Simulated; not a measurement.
# Charge states of Sr_Hf in HfO₂

Sr on a Hf site (Sr_Hf) in HfO₂ (P2₁/c), in a supercell of 96 atoms. The total energies were computed with r²SCAN. Formation energies are given with chemical potentials of the pure elements. For Hf that is the Hf-rich limit. Other conditions shift all charge states alike, by an amount that depends on the compounds of Sr too. Each straight piece belongs to one charge state, whose charge is the slope; dots mark the transition levels.

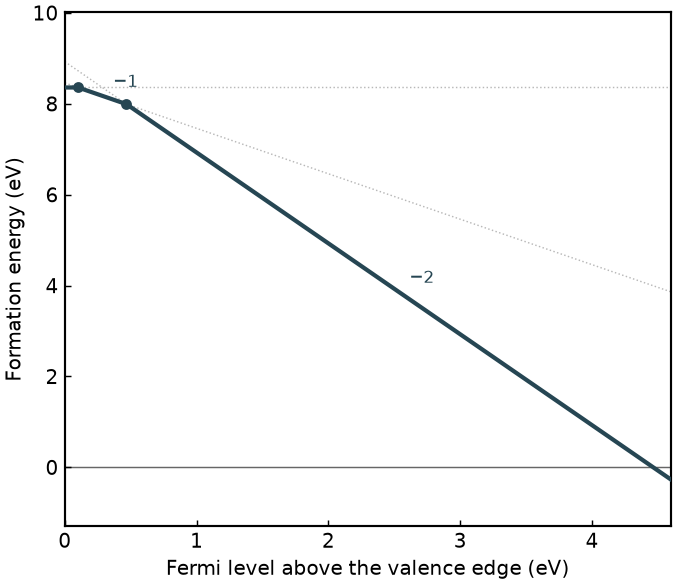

From the valence edge to the conduction edge the lowest charge state goes 0 → −1 → −2. The transition levels are ε(0/−1) = 0.10 eV and ε(−1/−2) = 0.47 eV, counted from the valence edge. ε(0/−1) lies so close to a band edge that a cell of 96 atoms can't tell it from a shallow level. The formation energy is negative above about 4.5 eV; the crystal would take up the defect until the Fermi level leaves that range.

Charge states from +1 to −2 were run. In charge state +1 carriers would sit in a band of the host, so it is left out. The corrections for finite cell size reach 0.57 eV. The gap is 4.60 eV in r²SCAN, as a rule still less than the measured one. The chemical potential of Sr is that of the pure element; where a compound with the host's elements holds it more firmly, the true limit is lower, which raises all these energies alike and leaves the levels alone.

Measured cost of this study's runs, whether or not they are used above, on shared hosts:

| run | level | formula | atoms | charge | k-mesh | cutoff | hardware | runs | wall time |
| --- | --- | --- | --- | --- | --- | --- | --- | --- | --- |
| relaxation of atoms | r2SCAN | SrHf31O64 | 96 | -2 | 1×1×1 | 500 eV | 1 × NVIDIA H100 80GB HBM3 with 5 threads of AMD EPYC 7R13 (Zen 3) | 1 | 21 s |
| relaxation of atoms | r2SCAN, spin-polarised | SrHf31O64 | 96 | -1 | 1×1×1 | 500 eV | 1 × NVIDIA H100 80GB HBM3 with 5 threads of AMD EPYC 7R13 (Zen 3) | 1 | 38 s |
| relaxation of atoms | r2SCAN | SrHf31O64 | 96 | 0 | 1×1×1 | 500 eV | 1 × NVIDIA H100 80GB HBM3 with 5 threads of AMD EPYC 7R13 (Zen 3) | 1 | 18 s |
| relaxation of atoms | r2SCAN, spin-polarised | SrHf31O64 | 96 | 0 | 1×1×1 | 500 eV | 1 × NVIDIA H100 80GB HBM3 with 5 threads of AMD EPYC 7R13 (Zen 3) | 1 | 93 s |
| relaxation of atoms | r2SCAN, spin-polarised | SrHf31O64 | 96 | +1 | 1×1×1 | 500 eV | 1 × NVIDIA H100 80GB HBM3 with 5 threads of AMD EPYC 7R13 (Zen 3) | 2 | 53 to 62 s each |
| relaxation of atoms | r2SCAN | HfO2 | 24 | 0 | 1×2×2 | 500 eV | 5 threads of AMD EPYC 7R13 (Zen 3) | 1 | 14 s |
| SCF and bands | r2SCAN | HfO2 | 12 | 0 | 6×6×6 | 500 eV | 5 threads of AMD EPYC 7R13 (Zen 3) | 2 | 50 to 52 s each |
| SCF, from a saved state | r2SCAN | SrHf31O64 | 96 | -2 | 2×2×2 | 500 eV | 1 × NVIDIA H100 80GB HBM3 with 5 threads of AMD EPYC 7R13 (Zen 3) | 1 | 16 s |
| SCF, from a saved state | r2SCAN | SrHf31O64 | 96 | 0 | 2×2×2 | 500 eV | 1 × NVIDIA H100 80GB HBM3 with 5 threads of AMD EPYC 7R13 (Zen 3) | 5 | 6.2 to 20 s each |
| SCF and fields at the nuclei, from a saved state | r2SCAN, spin-polarised | SrHf31O64 | 96 | -1 | 2×2×2 | 500 eV | 1 × NVIDIA H100 80GB HBM3 with 5 threads of AMD EPYC 7R13 (Zen 3) | 1 | 48 s |
| SCF and fields at the nuclei, from a saved state | r2SCAN, spin-polarised | SrHf31O64 | 96 | 0 | 2×2×2 | 500 eV | 1 × NVIDIA H100 80GB HBM3 with 5 threads of AMD EPYC 7R13 (Zen 3) | 1 | 48 s |
| SCF and fields at the nuclei, from a saved state | r2SCAN, spin-polarised | SrHf31O64 | 96 | +1 | 2×2×2 | 500 eV | 1 × NVIDIA H100 80GB HBM3 with 5 threads of AMD EPYC 7R13 (Zen 3) | 2 | 42 to 46 s each |
| SCF | r2SCAN | HfO2 | 24 | 0 | 2×4×4 | 500 eV | 5 threads of AMD EPYC 7R13 (Zen 3) | 1 | 14 s |
| place-levels (post-processing) | r2SCAN | SrHf31O64 | 96 | 0 | – | – | 5 threads of AMD EPYC 7R13 (Zen 3) | 1 | 0.78 s |

Each time is that of one step. Some steps read the files of earlier runs, which need not all be listed here.
